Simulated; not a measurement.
# Optical response of a layer of SnO2 (model structure), part 2 of 2

Wanted: the polarisability per area and the absorbance of a SnO2 (model structure) sheet. The structure is a model built here, which may or may not match a known phase.

DFT, PBE, plane-wave PAW, default files, scalar-relativistic, independent-particle optical response without local fields.

So far: Starting point; Relaxation.

## (3) Ground state and bands

First the ground state: is it a metal or has it a gap?

This step: DFT, PBE, plane-wave PAW, default files, scalar-relativistic, ground state.

The cell differs from the one that the last finished run ended in (c 28.469 → 17.020 Å).

input.yaml

```yaml
crystal:
  lattice:
    - [3.2270406535, 0.0, 0.0]
    - [-1.6135203267, 2.794699185, 0.0]
    - [0.0, 0.0, 17.02]
  atoms:
    - { symbol: Sn, position: [0.0, 0.0, 0.5] }
    - { symbol: O, position: [0.6666666667, 0.3333333333, 0.559454896] }
    - { symbol: O, position: [0.3333333333, 0.6666666667, 0.440545104] }
kpoints:
  mp_grid: { grid: [9, 9, 1] }
  band_path:
    path:
      - [0.0, 0.0, 0.0]
      - [0.5, 0.0, 0.0]
      - [0.33333333, 0.33333333, 0.0]
      - [0.0, 0.0, 0.0]
    npoints: 20
scf:
  occupations: { method: fermi_dirac, width: 0.05 }
  n_extra_bands: 7
hamiltonian:
  xc: pbe
  pseudopotentials: { kind: paw }
output:
  forces: true
  stress: true
  populations: true
  write_bands: true
  write_density: true
  write_potential: true
  elf: true
  volumetric_format: npy
```

Command:

```
> dft run input.yaml --threads 4 --pin off --max-ram 8192MiB --backend cpu --events-out ev --progress --plain --runs-dir out
```

Numbers of over 12 decimals in the logs are rounded to 6 here.

The log of the run:

```text
[...]
Crystal: 3 atoms, lattice volume = 153.497 Å³
Basis set: ecut = 420 eV, 3069 PW (Γ), exchange–correlation on 48×48×240 points (8 copies of the dense FFT grid, shifted against one another)
Bands: 20, of which v1, the nominal top of the filled ones, is band 13 counted from 1 (12 counted from 0)
Symmetry: 12 space group operations
[...]
k-points: 12 of 81
[...]
SCF iter   1: F=—  HF=-7158.521740 eV  |F-HF|=—  |Δ(HF+E_count)|=         —  Δρ=1.59e-3  dr2=2.66e-3  ethr=1.77e-3  ⟨swp⟩=8.0  Hψ=1484  notcnv=0  defer=5
[...]
SCF iter   6: F=-7158.521547 eV  HF=-7158.521547 eV  |F-HF|=5.87e-8  |Δ(HF+E_count)|=   4.14e-6  Δρ=6.20e-6  dr2=6.15e-8  ethr=3.85e-10  ⟨swp⟩=19.1  Hψ=2335  notcnv=0
SCF 1 converged in 6 iterations: F = -7158.521547 eV  dr2 = 6.15e-8
[...]
NSCF: frozen V_eff on 61 k-points
WARN: The output density's exchange-correlation potential varies sharply where the density is thin. Do not read a vacuum level from v_tot or v_xc, or from such a field of the output density. On a cell that repeats whose density bears no net charge and no dipole along the vacuum's axis use v_es (v_loc + v_h of the components); under efield.dipole_correction with no amplitude use v_es + v_field, which holds any externa [...]
SCF converged after 6 iterations
Free energy (F): -7158.521547 eV
[...]
Internal energy: -7158.521547 eV  (E = F + TS)
E sigma→0 (E₀):  -7158.521547 eV
Fermi energy:    -2.893015 eV
[...]
--- Forces (eV/Å), atoms counted from 1 ---
  atom   1  Sn     0.00000000     0.00000000     0.00000000
  atom   2  O      0.00000000    -0.00000000    -0.00041628
  atom   3  O     -0.00000000     0.00000000     0.00041628
  max |Σ_I F_I| component: 1.85e-17 eV/Å
--- Stress (GPa, compression-positive) ---
        0.015047      -0.000000       0.000000
       -0.000000       0.015047      -0.000000
        0.000000      -0.000000       0.001576
  P = ⅓ Tr σ = 0.0106 GPa (0.106 kbar)
--- Band table (eV; the first three rows and the last of 12) ---
  k-point 0: bands = [... 9 lower, -5.4324, -4.9964, -4.9964, -4.8345, -1.6608, 1.4789, 3.7547, 3.9234, ... 3 higher]
  k-point 1: bands = [... 9 lower, -5.7400, -5.2937, -4.8606, -4.5785, -1.0808, 1.8997, 3.9430, 4.1708, ... 3 higher]
  k-point 2: bands = [... 9 lower, -6.2822, -5.5070, -4.7340, -4.4521, 0.0327, 2.6826, 4.3898, 4.9046, ... 3 higher]
  k-point 11: bands = [... 9 lower, -7.7619, -6.7992, -4.4207, -4.4207, 1.9601, 5.5381, 6.0263, 6.0263, ... 3 higher]
--- Löwdin populations: 3 sites ---
  site symbol       q [e]
     0     Sn     12.3098
     1      O      6.7718
     2      O      6.7718
  spilling = 0.005638 (of n_electrons = 26.000000)
```

The job ended after 1.7 s (4 threads of AMD EPYC 7B13 (Zen 3), shared host; peak memory 0.48 GiB; 5.4 s of CPU time).

Numbers from this step:

| Property | Result |
| --- | --- |
| free energy | -7158.5215 eV |
| Fermi energy | -2.893 eV |
| gap by band count | 2.622 eV |
| electrons | 26 |
| symmetry operations | 12 |
| gap on the k-mesh | 2.622 eV |
| gap on the path | 2.616 eV |
| least direct gap on the path | 3.161 eV |

There is a gap, 2.62 eV on the path, so no carriers' term is needed.

The electronic bands at the labelled points (eV, zero at the Fermi level; v1 is the highest filled band, c1 the lowest empty one):

```tsv
point	v4	v3	v2	v1	c1	c2	c3	c4
Γ	-2.54	-2.10	-2.10	-1.94	1.23	4.37	6.65	6.82
M	-4.23	-2.53	-1.76	-1.51	4.01	6.05	9.02	10.11
K	-4.87	-3.91	-1.53	-1.53	4.85	8.43	8.92	8.92
Γ	-2.54	-2.10	-2.10	-1.94	1.23	4.37	6.65	6.82
```

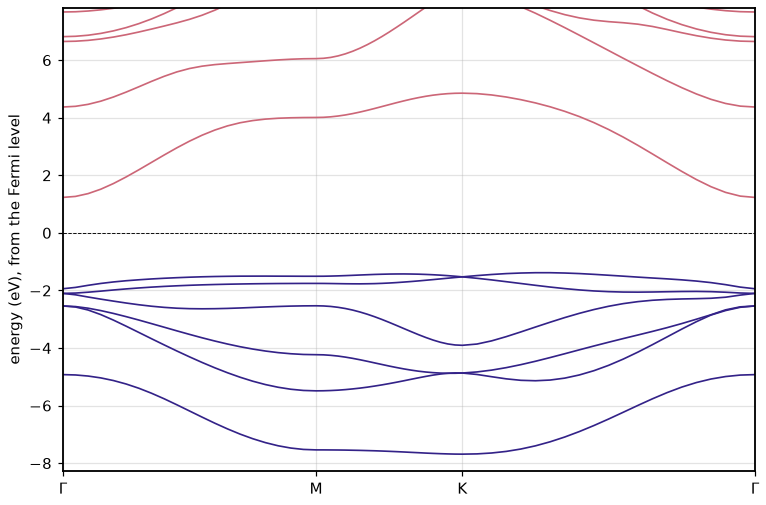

Electronic bands along the path; lines of filled and empty bands in two colours.

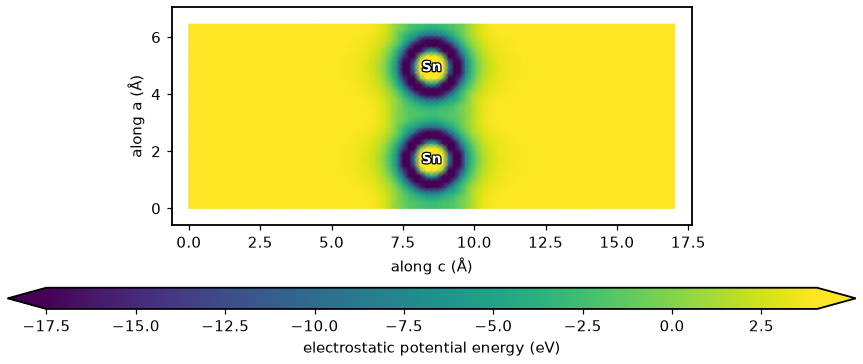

Electrostatic potential energy in the ca plane at fractional y = 0.000, with atoms of Sn within 0.2 Å of it. With pseudopotentials it is smooth inside the atoms' cores, unlike the true potential. The map starts off the cell's origin, so that atoms lie inside it.

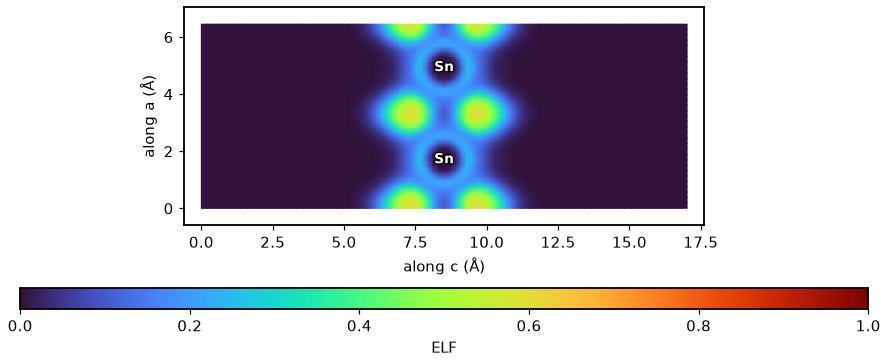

ELF in the ca plane at fractional y = 0.000, with atoms of Sn within 0.2 Å of it. It is the smooth field of the valence electrons, not physical close to the nuclei. The map starts off the cell's origin, so that atoms lie inside it.

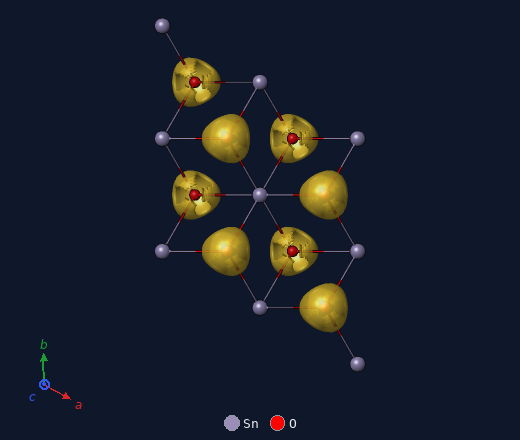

Surface of ELF = 0.8. 2×2×1 cells are drawn.

## (4) Spectrum

The spectrum is a sum over vertical transitions between filled and empty bands at the fixed density, so many empty bands are needed.

This step: DFT, PBE, plane-wave PAW, default files, scalar-relativistic, independent-particle optical response without local fields.

input.yaml, the sections that differ from step 3:

```yaml
kpoints:
  mp_grid: { grid: [9, 9, 1] }
scf:
  occupations: { method: fixed }
output:
  optics:
    e_range: [0, 12]
    de: 0.05
    sigma: 0.05
    nscf_kmesh: { grid: [18, 18, 1] }
    bands: { spectra_wanted_up_to: 12 }
# crystal, hamiltonian: as in step 3
```

The log of the run:

```text
[...]
Crystal: 3 atoms, lattice volume = 153.497 Å³
Basis set: ecut = 420 eV, 3069 PW (Γ)
Bands: 17, of which v1, the nominal top of the filled ones, is band 13 counted from 1 (12 counted from 0)
Symmetry: 12 space group operations
[...]
k-points: 12 of 81
[...]
SCF iter   1: F=—  HF=-7158.521192 eV  |F-HF|=—  |Δ(HF+E_count)|=         —  Δρ=1.57e-3  dr2=2.54e-3  ethr=1.77e-3  ⟨swp⟩=5.6  Hψ=1032  notcnv=0  defer=22
[...]
SCF iter  10: F=-7158.521551 eV  HF=-7158.521551 eV  |F-HF|=3.64e-12  |Δ(HF+E_count)|=  7.28e-12  Δρ=2.56e-9  dr2=1.84e-14  ethr=1.00e-12  ⟨swp⟩=9.2  Hψ=886  notcnv=0
SCF 1 converged in 10 iterations: F = -7158.521551 eV  dr2 = 1.84e-14
[...]
output.optics: what the bands over the 29 summed would add to eps1, eps2 and the energy-loss function is held between a lower and an upper bound (11 Lanczos steps). eps1, eps2 and their loss function (loss_summed_bands) are given on every row as the summed bands alone make them. Along an axis, on a row where the two bounds hold the loss function to about 1 % of the greater of itself and 0.5 % of |1/eps|, its cell (loss_completed) is given, with the completed eps1 and eps2 that it is formed of (a cell that is left empty reads nan in the table and null in the record). The two bounds hold it so along every axis on all 241 rows up to 12.000 eV. [rest of the remark cut]
SCF converged after 10 iterations
Free energy (F): -7158.521551 eV
[...]
Internal energy: -7158.521551 eV  (E = F + TS)
E sigma→0 (E₀):  -7158.521551 eV
Fermi energy:    -4.283166 eV
[...]
--- Band table (eV; the first three rows and the last of 12) ---
  k-point 0: bands = [... 9 lower, -5.4323, -4.9964, -4.9964, -4.8344, -1.6608, 1.4789, 3.7512, 3.9247]
  k-point 1: bands = [... 9 lower, -5.7400, -5.2936, -4.8606, -4.5784, -1.0808, 1.8998, 3.9404, 4.1720]
  k-point 2: bands = [... 9 lower, -6.2821, -5.5070, -4.7339, -4.4520, 0.0327, 2.6828, 4.3898, 4.9054]
  k-point 11: bands = [... 9 lower, -7.7619, -6.7992, -4.4206, -4.4206, 1.9600, 5.5380, 6.0264, 6.0264]
```

The job ended after 10 s (4 threads; peak memory 0.8 GiB; 38 s of CPU time).

Read-outs, printed or worked out from the files:

```
static polarisability along x                         : 1.363 Å
onset (0.5 % absorbance, or the direct gap if higher) : 3.467 eV
strongest absorbance peak                             : 7.804 eV
peak absorbance                                       : 21.44 %
least direct gap on the mesh                          : 3.174 eV
bands summed                                          : 29
spectra valid up to                                   : 16.09 eV
program's estimate of the k-sum error in Im epsilon   : 0.22 %
electrons in the f-sum                                : 9.268
```

Absorbance of the free sheet, E ∥ x or y against photon energy; read off at these points:

```tsv
photon energy (eV)	absorbance of the free sheet, E ∥ x or y (%)
3.00	0
3.50	0.575
4.00	3.31
4.50	3.19
5.00	3.19
5.50	3.46
6.00	2.66
6.50	5.99
7.00	5.70
7.50	8.66
7.80	21.4
8.00	14.5
8.25	16.2
8.50	10.0
9.00	7.44
9.50	9.78
9.75	10.3
10.00	3.35
10.50	2.62
11.00	4.52
11.50	4.94
12.00	5.92
```

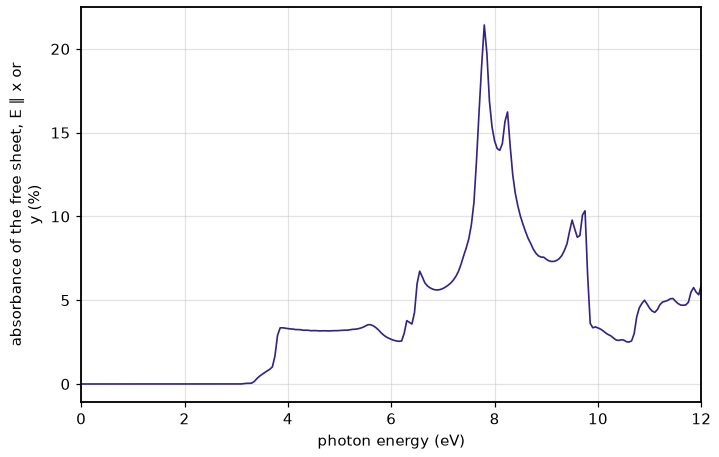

Absorbance of the free sheet, E ∥ x or y, plotted against photon energy.

The Im polarisability per area, E ∥ x or y has structure finer than the step of the table below, so its rows give means over 1 eV, whole bins alone (the curve runs from 0 to 12 eV). Peaks (eV: height): 3.9: 1.41, 7.8: 5.60.

The Im polarisability per area, E ∥ x or y by photon energy; means over each step:

```tsv
photon energy (eV)	Im polarisability per area, E ∥ x or y (Å)
2	0
3	0.0318
4	1.04
5	1.05
6	0.878
7	1.52
8	3.40
9	1.54
10	0.855
11	0.632
```

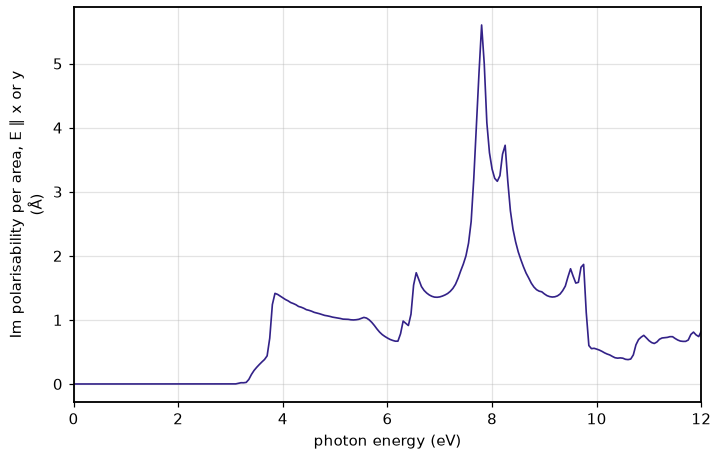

Im polarisability per area, E ∥ x or y, plotted against photon energy.

The Re polarisability per area, E ∥ x or y by photon energy:

```tsv
photon energy (eV)	Re polarisability per area, E ∥ x or y (Å)
0.0	1.36
0.5	1.37
1.0	1.39
1.5	1.44
2.0	1.50
2.5	1.61
3.0	1.82
3.5	2.30
4.0	1.93
4.5	1.50
5.0	1.38
5.5	1.36
6.0	1.43
6.5	2.25
7.0	1.74
7.5	2.61
8.0	-0.221
8.5	-1.08
9.0	-0.552
9.5	-0.494
10.0	-0.780
10.5	-0.198
11.0	-0.0148
11.5	0.0837
12.0	0.584
```

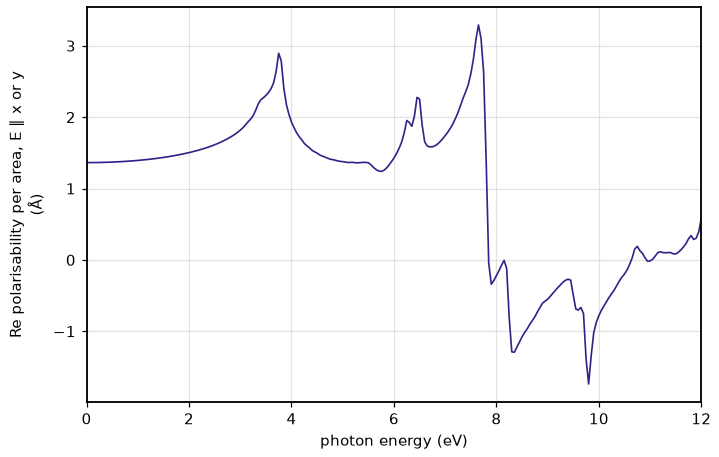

Re polarisability per area, E ∥ x or y, plotted against photon energy.

## (5) Static response with local fields

Perturbation theory gives the static response with local fields and the functional's kernel, and it needs no empty bands.

This step: DFT, PBE, plane-wave PAW, default files, scalar-relativistic, static field response by perturbation theory with local fields.

input.yaml, the sections that differ from step 4:

```yaml
crystal:
  lattice:
    - [3.2270406535, 0.0, 0.0]
    - [-1.6135203267, 2.794699185, 0.0]
    - [0.0, 0.0, 17.02]
  atoms:
    - { symbol: Sn, position: [0.0, 0.0, 0.5] }
    - { symbol: O, position: [0.6666666667, 0.3333333333, 0.559454896] }
    - { symbol: O, position: [0.3333333333, 0.6666666667, 0.440545104] }
  periodic: [true, true, false]
dielectric: {}
# kpoints, scf, hamiltonian: as in step 4
# output: removed
```

The log of the run:

```text
[...]
Warning: crystal.symmetry: narrowed to the stabiliser of the run's FFT grids — unitary ops 12 → 6. A dielectric: run reduces its k-points by its symmetry operations and, unless it solves one direction alone, fills in the field directions that it does not solve by them, which is exact only for operations that map its FFT grids onto themselves: under any other, a row that it fills in would bear another direction's share of the grids' error, or an atom's Born charges a like atom's. Excluded: 6 operations. The run can therefore solve more perturbations, solve them on more k-points, or both, and cost more. [rest of the remark cut]
[...]
Crystal: 3 atoms, lattice volume = 251.147 Å³
Basis set: ecut = 420 eV, 5001 PW (Γ), exchange–correlation on 48×48×384 points (8 copies of the dense FFT grid, shifted against one another)
Bands: 17, of which v1, the nominal top of the filled ones, is band 13 counted from 1 (12 counted from 0)
Symmetry: 12 space group operations
k-points: 25 of 81 (irreducible under 2 space group operations, time reversal used)
[...]
SCF iter   1: F=—  HF=-7158.521177 eV  |F-HF|=—  |Δ(HF+E_count)|=         —  Δρ=1.25e-3  dr2=2.52e-3  ethr=1.77e-3  ⟨swp⟩=6.8  Hψ=2579  notcnv=0  defer=50
[...]
SCF iter   8: F=-7158.521336 eV  HF=-7158.521336 eV  |F-HF|=3.00e-11  |Δ(HF+E_count)|=  2.95e-10  Δρ=1.41e-7  dr2=3.67e-11  ethr=1.00e-12  ⟨swp⟩=19.6  Hψ=3228  notcnv=0
SCF 1 converged in 8 iterations: F = -7158.521336 eV  dr2 = 3.67e-11
[...]
DFPT response loops at Γ: preconditioner auto → none (the input reference at scf.mixing.eps_inf says where Resta's filter doesn't serve); β = 0.50; Broyden in place of MSR1
── the response to a field inside a basis, on 10×10×1 k-points: an SCF that follows is theirs, and a resumed run solves both again ──
Bands: 14, of which v1, the nominal top of the filled ones, is band 13 counted from 1 (12 counted from 0)
k-points: 30 of 100 (irreducible under 2 space group operations, time reversal used)
[...]
Eigensolver: Dense (30 Hₖ)
SCF iter   1: F=—  HF=-7158.522734 eV  |F-HF|=—  |Δ(HF+E_count)|=         —  Δρ=1.84e-4  dr2=1.51e-5  ethr=1.00e-1
[...]
SCF iter   4: F=-7158.522742 eV  HF=-7158.522742 eV  |F-HF|=4.91e-9  |Δ(HF+E_count)|=   3.33e-7  Δρ=4.51e-6  dr2=1.77e-8  ethr=4.86e-9
SCF 1 converged in 4 iterations: F = -7158.522742 eV  dr2 = 1.77e-8
[...]
SCF converged after 8 iterations
Free energy (F): -7158.521336 eV
[...]
Internal energy: -7158.521336 eV  (E = F + TS)
E sigma→0 (E₀):  -7158.521336 eV
Fermi energy:    -8.326644 eV
[...]
--- Band table (eV; the first three rows and the last of 25) ---
  k-point 0: bands = [... 9 lower, -9.4755, -9.0396, -9.0396, -8.8779, -5.7043, -2.5646, -0.2240, -0.2122]
  k-point 1: bands = [... 9 lower, -9.7833, -9.3371, -8.9039, -8.6218, -5.1243, -2.1437, -0.0447, 0.0341]
  k-point 2: bands = [... 9 lower, -10.3255, -9.5504, -8.7773, -8.4954, -4.0107, -1.3609, 0.3662, 0.7702]
  k-point 24: bands = [... 9 lower, -11.1798, -9.9318, -8.8547, -8.3266, -2.6589, 0.2793, 0.6894, 2.4780]
--- Dielectric response (ions clamped): 3 representative field directions + reference, inside a basis on a mesh of 100 k-points (Σ response iterations 18) ---
  ε∞ (high-frequency dielectric tensor):
        1.600202    -0.000000    -0.000000
       -0.000000     1.600202    -0.000000
       -0.000000    -0.000000     1.107538
  α∞ (the layer's polarisability for a field applied outside it; Å, Gaussian; ε∞ is over the cell's 27.848 Å):
        1.330077    -0.000000    -0.000000
       -0.000000     1.330077    -0.000000
       -0.000000    -0.000000     0.238309
  Born effective charges Z* (e; rows j = field, columns β = displacement):
    site 0:
         4.53212   -0.00000   -0.00000
        -0.00000    4.53212   -0.00000
        -0.00000   -0.00000    0.73377
    site 1:
        -2.26606    0.00000    0.00000
         0.00000   -2.26606    0.00000
         0.00000    0.00000   -0.36688
    site 2:
        -2.26606    0.00000    0.00000
         0.00000   -2.26606    0.00000
         0.00000    0.00000   -0.36688
  Z* charge neutrality: 2.206e-3 e pre-enforcement
  solved inside a basis spanned on kpoints, on 10×10×1 k-points, its susceptibility summed on 14×14×1: ε∞ is read to err by 3.1e-3, Z* by 1.9e-2 e (field_mesh: kpoints solves on kpoints); Z* is corrected for what the basis lacks
```

It took 23 s on 4 threads; peak memory 0.95 GiB; 77 s of CPU time.

This step gave:

```
static polarisability along x : 1.330 Å
```

Polarisability per area with local fields (Å):

```
1.33 0.00 0.00
0.00 1.33 0.00
0.00 0.00 0.24
```

Diagonal elements. Born, by row:

```tsv
atom	Z*xx (e)	Z*yy (e)	Z*zz (e)
Sn1	4.532	4.532	0.734
O2	-2.266	-2.266	-0.367
O3	-2.266	-2.266	-0.367
```

The principal values of the polarisability per area with local fields are 0.24, 1.33 and 1.33 Å.

## (6) Results

| Item | Value |
| --- | --- |
| gap on the path | 2.62 eV |
| least direct gap on the path | 3.16 eV |
| static polarisability along x | 1.36 Å |
| onset (0.5 % absorbance, or the direct gap if higher) | 3.47 eV |
| strongest absorbance peak | 7.80 eV |
| peak absorbance | 21.4 % |
| static polarisability along x (static response with local fields) | 1.33 Å |

**Reading.** At this level (PBE, independent particles) the SnO2 sheet has a static in-plane polarisability of 1.36 Å (1.33 Å with local fields) and absorbs 0.0 % of green light at normal incidence. The gap is indirect (2.62 eV), so absorption without phonons can begin only at the direct gap of 3.16 eV. In the base run the highest peak of the absorbance is 21.4 % of normally incident light, at 7.80 eV (E ∥ x, up to 12 eV). With local fields and the functional's kernel the static response is 1.33 against 1.36 for independent particles (-2 %). In the base spectrum excitons and phonon-assisted transitions are missing, and so are local fields; PBE gaps are as a rule too small, which pulls the onset down and the polarisability up. In the base run ε includes the program's bounded estimate of what the bands above those summed add. Spin-orbit coupling is left out although heavy atoms are present. In the base run the cell is 17.0 Å high, and the in-plane polarisability is (ε − 1) times that height over 4π; a run in another cell uses its own height.

[Logs are printed without paths, hosts, clocks, repeated set-up lines and the standing remarks that a program may print on its own settings, such as how far it seeks lower states.]

[Hosts, paths, dates, database ids (printed as entryN), source tags and the programs' standing remarks are cut or masked in the printed files.]
